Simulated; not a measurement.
# Dielectric function of ZnS

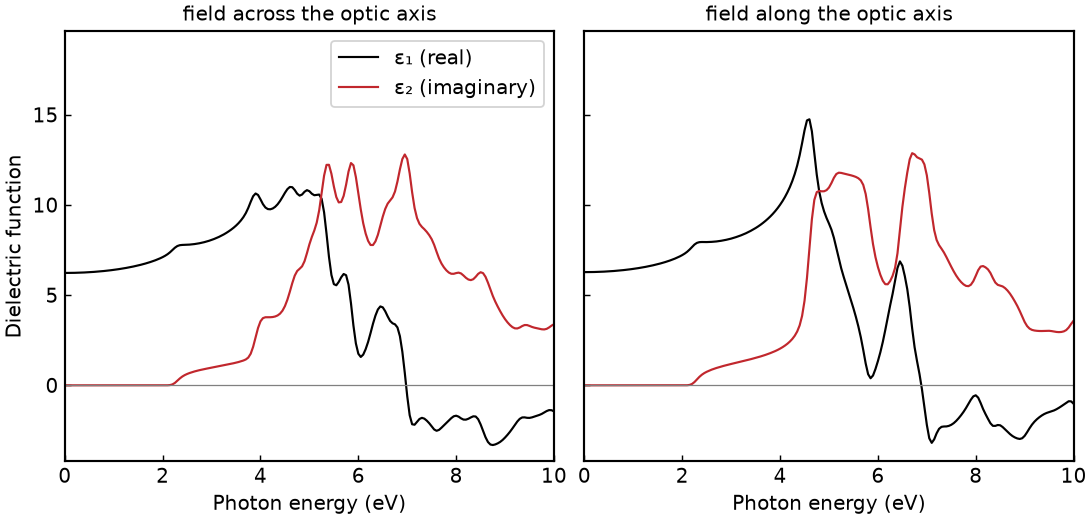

Wurtzite-2H (ZnS), hexagonal, space group P6₃mc (No. 186), with a = 3.811 Å and c = 6.234 Å. The response was computed with PBE, from independent transitions between the bands, on a mesh of 9 × 9 × 4 k-points, with Gaussian lines of 0.17 eV full width.

With the ions held still, the dielectric constant at zero frequency is 6.23 with the field across the optic axis; its root, 2.50, is the refractive index between the lattice vibrations and the gap. ε₂ is largest at 7.0 eV (12.8) and almost as large at 5.4 eV, with a further clear peak at 5.9 eV. ε₁ turns negative at 7.0 eV. With the field along the optic axis, ε₁ starts from 6.28 (an index of 2.51). ε₂ is largest at 6.7 eV, where it reaches 12.9, with further clear peaks at 5.2 and 8.1 eV. ε₁ turns negative at 6.9 eV. The smallest vertical gap on the mesh is 2.25 eV.

Small bumps, above all near the onset, can be left over from the k-mesh. Excitons are missing, so measured absorption is stronger near its onset. Local fields are left out too. The gap of PBE is as a rule too small: direct transitions that show just above it here may need more energy in the real crystal.

Measured cost: 49 s on 4 threads of Arm Neoverse V1, shared host (SCF and optical response, PBE, ZnS, 4 atoms, k-mesh 7×7×4, cutoff 420 eV, dense mesh 9×9×4).
